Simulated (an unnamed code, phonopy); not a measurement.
## Hf (Hafnium): highest at Gamma without the LO-TO term against volume, fitted and tested on a withheld row

System: Hf (Hafnium), 2 Hf in the cell, space group P6_3/mmc. From the study “Grüneisen parameters and expansion of Hf (Hafnium, P6_3/mmc)”.

Method: DFT LDA, scalar-relativistic, plane waves, PAW; PAW set soft_1 (unnamed code). Settings shared by all rows: cutoff 420 eV. The q-mesh is coarse, and the expansion can converge slowly with it.

The table, with one value held back:

```
volume (Å³/atom)  highest at Gamma without the LO-TO term (cm⁻¹)
          20.204                                          124.62
          20.516                                          118.77
          20.828                                          113.01
          21.141                                          107.29
          21.453                                          101.56
           21.87                                               ?
```

Q: Fit the rows given and predict the highest at Gamma without the LO-TO term at volume = 21.87 Å³/atom.

**Law.** A mode with a constant Grüneisen parameter γ obeys ln ω = const − γ ln V, a straight line in u = ln(V/21.141). In symbols, ln ω = c0 + c1 u, with highest at Gamma without the LO-TO term in cm⁻¹.

**Fit.** Least squares on 5 rows: the means are -0.0151218 for u and 4.72522 for ln ω; the sums about the means are Sxx = 0.00224948 and Sxy = -0.00766359. So c1 = Sxy/Sxx = -3.4068 and c0 = 4.72522 − c1 × (-0.0151218) = 4.6737.

| volume (Å³/atom) | u | ln ω | computed | fit | computed − fit |
| --- | --- | --- | --- | --- | --- |
| 20.204 | -0.045334 | 4.8253 | 124.62 | 124.979 | -0.359 |
| 20.516 | -0.030009 | 4.7772 | 118.77 | 118.621 | 0.149 |
| 20.828 | -0.014916 | 4.7275 | 113.01 | 112.676 | 0.334 |
| 21.141 | 0 | 4.6755 | 107.29 | 107.093 | 0.197 |
| 21.453 | 0.01465 | 4.6206 | 101.56 | 101.879 | -0.319 |

The slope gives γ = −c1 = 3.41: the frequency falls as the cell expands.

**Prediction.** At volume = 21.87 Å³/atom, u = 0.033902, the fit gives ln ω = 4.5582, so the law predicts 95.412 cm⁻¹. The computed value is 93.82 cm⁻¹, 1.592 below the prediction (1.7 % of it). The row lies beyond the fitted rows, so this is an extrapolation.

So the prediction fails: the law follows the fitted rows but not this one.

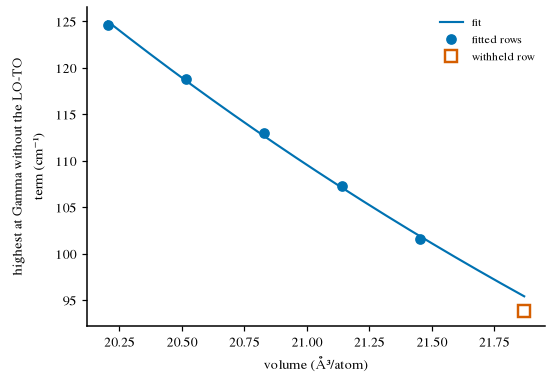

The rows, the fitted law and the withheld row.

Wall times in the study that this comes from, which may hold more runs than are used here (unnamed code, LDA, Hf, 2 atoms, cutoff 420 eV), all on 1 × NVIDIA GB200 (shared by up to 2 runs) with 18 threads of Arm Neoverse V2, shared host:

| run | k-mesh | q-mesh | runs | wall time |
| --- | --- | --- | --- | --- |
| SCF | 6×6×4 | – | 1 | 0.95 s |
| cell relaxation | 15×15×8 | – | 7 | 2.9 to 5.9 s each |
| DFPT phonons | 15×15×8 | 3×3×2 | 6 | 5.2 to 6 s each |

[Logs are printed without paths, hosts, clocks, repeated set-up lines and the standing remarks that a program may print on its own settings, such as how far it seeks lower states.]

[Hosts, paths, dates, database ids (printed as entryN), source tags and the programs' standing remarks are cut or masked in the printed files.]

[A step with changed settings may run another functional than the one named; its input shows which.]
